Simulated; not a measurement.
# H_i (antibonding, by N) in GaN (F-43m), charge −1, part 2 of 2

Aim: the structure, spin and electronic states of H_i (antibonding, by N) in GaN (F-43m) with charge −1. The model is a cell of 54 host atoms with 1 H put in.

Plane-wave PAW DFT, r2SCAN; relaxation and single points of a defect supercell at fixed charge in a uniform background.

So far: Set-up; Relaxing the atoms, r2SCAN.

**2. Relaxing the atoms, r2SCAN (continued)**

Level of this step: plane-wave PAW DFT, r2SCAN; relaxation of all atoms of a defect supercell at fixed charge in a uniform background; PAW set soft_1.

Relaxation path:

```
step  energy less that of the first step (eV)  largest force component (eV/Å)
   1                                   0.0000                          3.5127
   2                                  -1.4707                          1.5758
   3                                  -1.5874                          3.7560
   4                                  -1.9524                          0.2968
   5                                  -1.9764                          0.1056
   6                                  -1.9920                          0.3144
   7                                  -2.0688                          1.1672
   8                                  -2.2325                          1.4705
   9                                  -2.3981                          0.6591
  10                                  -2.4426                          0.1829
  11                                  -2.4552                          0.0968
  12                                  -2.4574                          0.0693
  13                                  -2.4583                          0.0110
  14                                  -2.4583                          0.0110
```

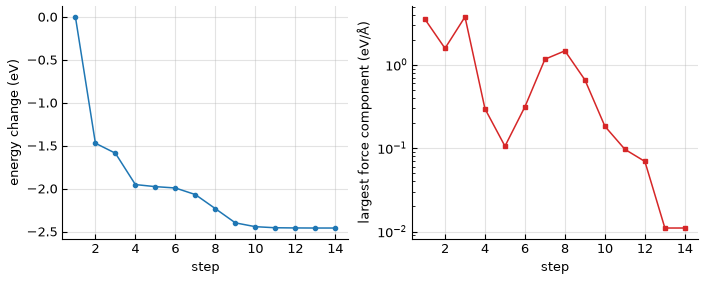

Energy and largest force along the relaxation.

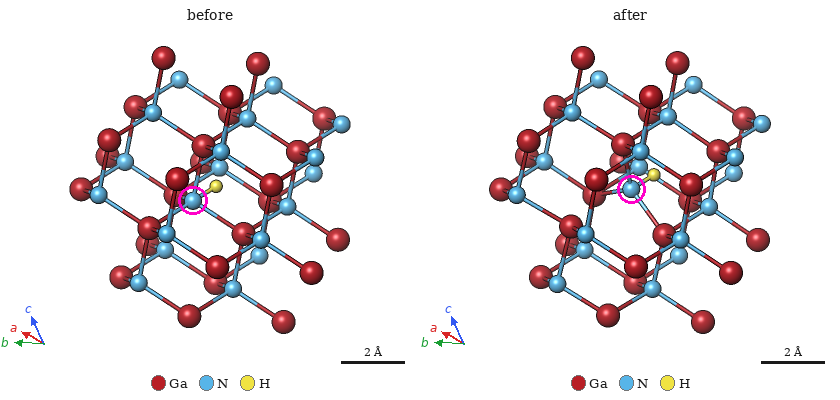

Before and after: the atoms that start within 5 Å of the centre. N28, which moves most, is ringed if it is among them.

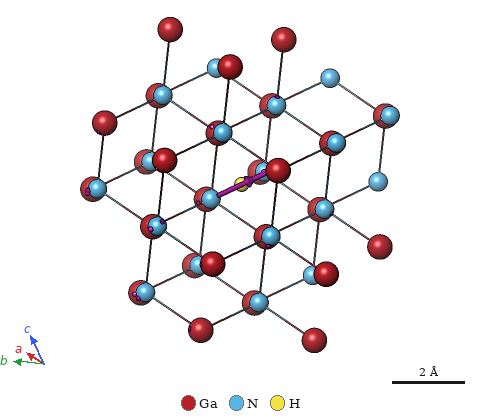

Displacements in the relaxation from the typed sites near the centre, exaggerated, the mean shift taken out; the longest in the cell stands for 0.80 Å.

The atoms that moved most (Å, from the sites as typed, ahead of the random displacement, the mean shift of all atoms taken out):

```
atom      dx      dy      dz  length
 N28  -0.461   0.457  -0.462   0.797
 H55  -0.449   0.445  -0.450   0.776
 N34   0.055  -0.025   0.055   0.081
 N32   0.026  -0.053   0.053   0.079
 N16   0.052  -0.052   0.026   0.078
Ga33  -0.041   0.045  -0.039   0.073
Ga27  -0.009  -0.062  -0.009   0.063
Ga29   0.061   0.005  -0.005   0.061
```

The largest force component ends at 0.0110 eV/Å, within the tolerance of 0.02 eV/Å. The energy fell by 2.46 eV, counted from the randomly displaced start.

Neighbours of H55 at the end:

```csv
atom,distance (Å)
N28,1.010
N22,2.047
N24,2.052
N40,2.054
Ga27,2.230
Ga29,2.233
Ga45,2.234
Ga23,2.337
Ga39,2.339
Ga41,2.343
```

**3. Single point on the relaxed structure**

This run also reports how far each state near the gap is spread.

qm1.point/input.yaml reads:

```yaml
crystal:
  checkpoint: "../qm1.relax.run"
  host: checkpoint
total_charge: -1
basis:
  ecutwfc: 500
  xc_grid: 2
hamiltonian:
  xc: r2scan
  pseudopotentials: { kind: paw, paw: { folder: soft_1 } }
kpoints:
  mp_grid: { grid: [2, 2, 2], shift: [0.5, 0.5, 0.5] }
scf:
  occupations: { method: fixed }
  max_iter: 80
output:
  forces: true
  eigenvalues: true
  charged_corrections:
    epsilon: 6.0
    static_epsilon: 10.56
    defect_position: [0.460735, 0.284462, 0.460735]
  eigenstates: { localisation: true }
  populations: true
  band_densities: [{ bands: [v1, v1] }, { bands: [c1, c1] }]
  write_density: true
  write_potential: true
  volumetric_format: npy
checkpoint:
  read: "../qm1.relax.run"
  write: "../qm1.point.run"
  compress: false
  write_wavefunctions: false
  write_every: 100000
```

Launch:

```bash
dft run input.yaml --threads 4 --pin off --max-ram 15073MiB --backend cpu --events-out ev --progress --plain --runs-dir out
```

Numbers of over 12 decimals in the logs are rounded to 6 here.

What it wrote:

```text
[...]
crystal.checkpoint: the structure is that of <dir>, a `relax` run, at its step 14: its result, under r2scan at a charge of -1 e; 55 atoms read, 0 with a starting moment; crystal.structure_sha256 for this input is
[...]
Crystal: 55 atoms, lattice volume = 614.353 Å³
Basis set: ecut = 500 eV, 15593 PW (Γ), exchange–correlation on 144×144×144 points (8 copies of the dense FFT grid, shifted against one another)
Bands: 299, of which v1, the nominal top of the filled ones, is band 244 counted from 1 (243 counted from 0)
Symmetry: 1 space group operations
[...]
k-points: 4 of 8 (time reversal used)
[...]
SCF iter   1: F=—  HF=-112762.189913 eV  |F-HF|=—  |Δ(HF+E_count)|=         —  Δρ=1.55e-6  dr2=1.56e-8  dr2_τ=2.30e-10  ethr=1.01e-11  ⟨swp⟩=3.0  Hψ=2938  notcnv=0
[...]
SCF iter   2: F=-112762.189913 eV  HF=-112762.189913 eV  |F-HF|=3.90e-9  |Δ(HF+E_count)|=   6.26e-9  Δρ=1.06e-6  dr2=7.60e-9  dr2_τ=1.06e-10  ethr=3.20e-12  ⟨swp⟩=6.5  Hψ=6094  notcnv=0
SCF 1 converged in 2 iterations: F = -112762.189913 eV  dr2 = 7.60e-9
[...]
SCF converged after 2 iterations
Free energy (F): -112762.189913 eV
[...]
Internal energy: -112762.189913 eV  (E = F + TS)
E sigma→0 (E₀):  -112762.189913 eV
Fermi energy:    12.228029 eV
[...]
--- Forces (eV/Å), atoms counted from 1 ---
  atom   1  Ga    -0.00137325    -0.00080365     0.00043033
  atom   2  N      0.00025763    -0.00026564     0.00110210
  [... 19 atoms left out ...]
  atom  22  N      0.00019676     0.00320289     0.00129380
  [... 1 atom left out ...]
  atom  24  N      0.00614953     0.00474579    -0.00552220
  [... 2 atoms left out ...]
  atom  27  Ga     0.00255151     0.00419401     0.00185122
  atom  28  N     -0.00875360     0.00096833     0.00034448
  atom  29  Ga    -0.00003426    -0.00037642    -0.00033382
  [... 9 atoms left out ...]
  atom  39  Ga     0.01101025     0.00121319    -0.00149025
  atom  40  N      0.00050888    -0.00265782    -0.00429440
  atom  41  Ga    -0.00203605    -0.00598894    -0.00041550
  [... 3 atoms left out ...]
  atom  45  Ga     0.00150775    -0.00119921    -0.00354128
  [... 9 atoms left out ...]
  atom  55  H      0.00119325    -0.00195466     0.00241052
  max |Σ_I F_I| component: 2.03e-3 eV/Å
--- Charged-cell corrections in eV (Makov–Payne, q = -1.000 e, ε = 6.000 of the electrons, 10.560 with the ions) ---
[...]
E_corr1          = +0.407697  (monopole, q²α_M/2εL)
  F Makov-Payne    = n/a  (the rows are of the electrons' constant alone; dft place-levels tells what screens the charge)
[...]
--- Band table (eV) ---
[...]
[... further k-points left out ...]
--- Löwdin populations: 55 sites ---
  site symbol       q [e]
     0     Ga     12.1778
     1      N      5.8183
  [... 19 atoms left out ...]
    21      N      5.8246
  [... 1 atom left out ...]
    23      N      5.8244
  [... 2 atoms left out ...]
    26     Ga     12.1925
    27      N      5.7723
    28     Ga     12.1946
  [... 9 atoms left out ...]
    38     Ga     12.1955
    39      N      5.8243
    40     Ga     12.1959
  [... 3 atoms left out ...]
    44     Ga     12.1949
  [... 9 atoms left out ...]
    54      H      0.7427
  spilling = 0.001720 (of n_electrons = 488.000000)
--- Band densities, each state counted as filled ---
  window                                       electrons  max residual (eV)  cut levels
  bands: [v1, v1]                               2.000000             3.5e-9           0
  bands: [c1, c1]                               2.000000             1.9e-5           0
```

The job ended after 56 s (4 threads of Arm Neoverse V1, shared host; peak memory 4.3 GiB).

From eigenstates.tsv, first k-point; energies on the run's zero. The participation number counts the atoms that a state is spread over, of 55; bands count from 0.

```
spin  band  energy (eV)  occupation  participation  largest share on  share
both   238        8.813        2.00           25.1               N24   0.09
both   239        8.979        2.00           32.1               N40   0.06
both   240        8.993        2.00           22.2               N22   0.14
both   241        9.313        2.00           35.2               N54   0.04
both   242        9.420        2.00           30.0               N32   0.06
both   243       11.855        2.00           14.6              Ga33   0.22
both   244       12.709        0.00           24.8              Ga33   0.16
both   245       13.832        0.00           43.9              Ga27   0.06
both   246       14.003        0.00           42.7              Ga33   0.06
both   247       14.137        0.00           51.0               Ga1   0.03
both   248       14.182        0.00           47.4               Ga5   0.03
```

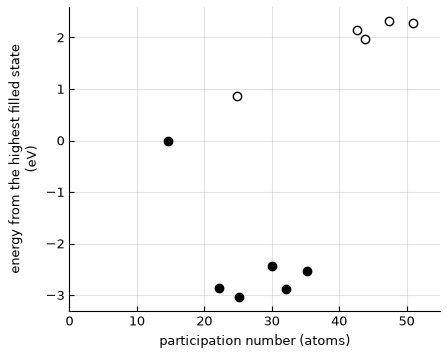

States next to the filling edge at the first k-point: energy against spread. Filled marks are occupied, open marks empty.

Under r2SCAN at the first k-point of a 2×2×2 shifted mesh, the highest filled state is spread over 15 of 55 atoms, and the lowest empty one, 0.85 eV above it, is spread over 25 of 55 atoms.

Löwdin populations of the atoms near the centre, and their excess over far atoms of the same element, which can also hold differences between inequivalent host sites (the log counts sites from 0):

```
atom  distance from the centre (Å)  electrons  excess
 N28                          0.24      5.772  -0.044
 H55                          0.77      0.743       -
Ga45                          1.93     12.195   0.013
Ga29                          1.94     12.195   0.013
Ga27                          1.94     12.192   0.011
 N40                          2.46      5.824   0.007
 N24                          2.46      5.824   0.008
 N22                          2.46      5.825   0.008
```

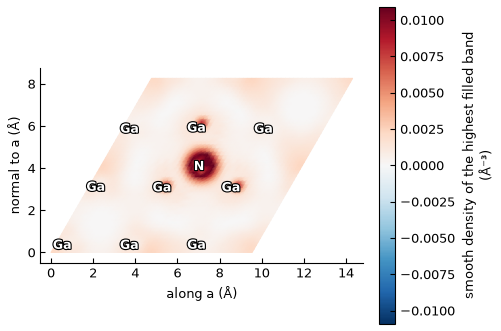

Smooth density of the highest filled band in the ac plane at fractional y = 0.284, through the centre, with atoms of Ga and N within 0.45 Å of it.

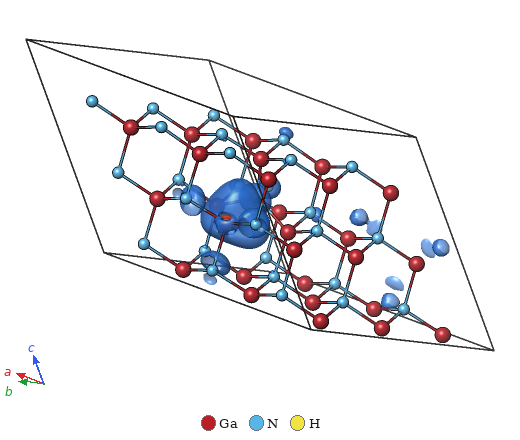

Surfaces of smooth density of the highest filled band = ±0.034 Å⁻³, which hold about 50 % of the integral of its size. The two colours are the two signs. H lies hidden behind other atoms in this view.

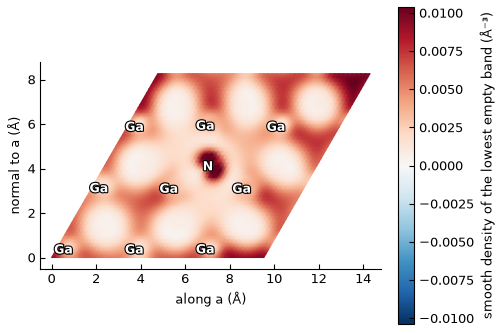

Smooth density of the lowest empty band in the ac plane at fractional y = 0.284, through the centre, with atoms of Ga and N within 0.45 Å of it.

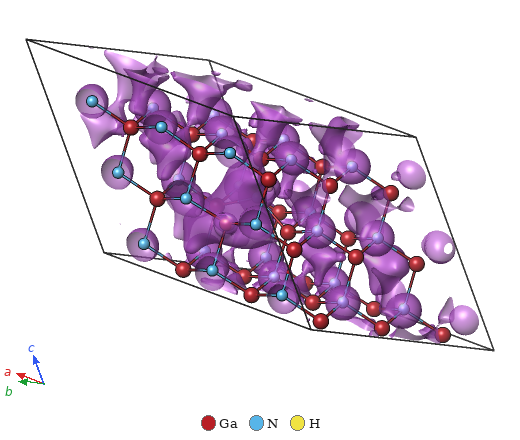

Surfaces of smooth density of the lowest empty band = ±0.005 Å⁻³, which hold about 50 % of the integral of its size. The two colours are the two signs. H lies hidden behind other atoms in this view.

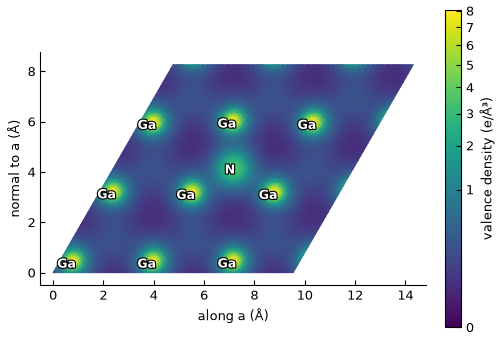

Valence density in the ac plane at fractional y = 0.284, through the centre, with atoms of Ga and N within 0.45 Å of it. It is the smooth field of the valence electrons, not physical close to the nuclei. The colour scale is stretched toward low values.

From the caveats of place-levels on the r2SCAN run of this state at a 2×2×2 shifted mesh, each cut to its opening words:

- charge −1: it parts from the run at its places by a charge that spreads by about 1.4 Å along one vector (1.3 Å or more is wide), by its potential at epsilon 6, taken for [...]
- charge −1: a band-filling correction moves a carrier to the host's band edge, which changes its energy by -0.967 eV

**4. Results**

```json
{
  "charge": "−1",
  "total moment": "none, the run has no spin polarisation",
  "energy gained in the first finished relaxation of this state as set up": "2.46 eV, from the start as set up",
  "largest displacement from the places given at the start": "0.80 Å",
  "neighbours of H55": "N 1.01, N 2.05, N 2.05, N 2.05, Ga 2.23, Ga 2.23, Ga 2.23 Å",
  "highest filled state at the first k-point": "spread over 15 of 55 atoms",
  "lowest empty state at the first k-point": "0.85 eV above it, spread over 25 of 55 atoms"
}
```

**Reading.** At charge −1 the cell relaxes by 2.46 eV from its start (a figure that depends in part on that start) in its first finished relaxation; after the last one (r2SCAN) atoms stand up to 0.80 Å from the places given at the start; at the first k-point the highest filled state is spread over 15 of 55 atoms and the lowest empty one lies 0.85 eV above it. place-levels (r2SCAN) holds charge −1 at 0 μB (lowest) and 2 μB (0.47 eV over the lowest), and puts (0/−1) at 3.37 eV (with band filling) above the valence top, with a gap of 2.17 eV. The energy fell by 2.458 eV from the randomly displaced start; against the sites as typed, N28 ends farthest off, by 0.80 Å, once the mean shift is taken out. H55 ends 0.77 Å from where it was put, so the defect's name tells the start alone. Against a neutral run at the same places, place-levels reads the difference in charge as wide (1.39 Å where it is widest against the cell, wide from 1.35 Å); the carrier so read can be that of either run. Under r2SCAN at a 2×2×2 shifted mesh, the place-levels run that reads this state adds a band-filling term of -0.97 eV, which it does where it finds carriers beyond a band edge of the host. Limits: r2SCAN makes the gap too small and tends to spread out bound carriers.

[Logs are printed without paths, hosts, clocks, repeated set-up lines and the standing remarks that a program may print on its own settings, such as how far it seeks lower states.]

[Hosts, paths, dates, database ids (printed as entryN), source tags and the programs' standing remarks are cut or masked in the printed files.]

[A defect's name tells the site on which it was built; relaxed atoms can leave that site.]

[For some hosts the program warned that the k-mesh of the response run may be too coarse for force constants and the static dielectric constant; such warnings are not shown here.]
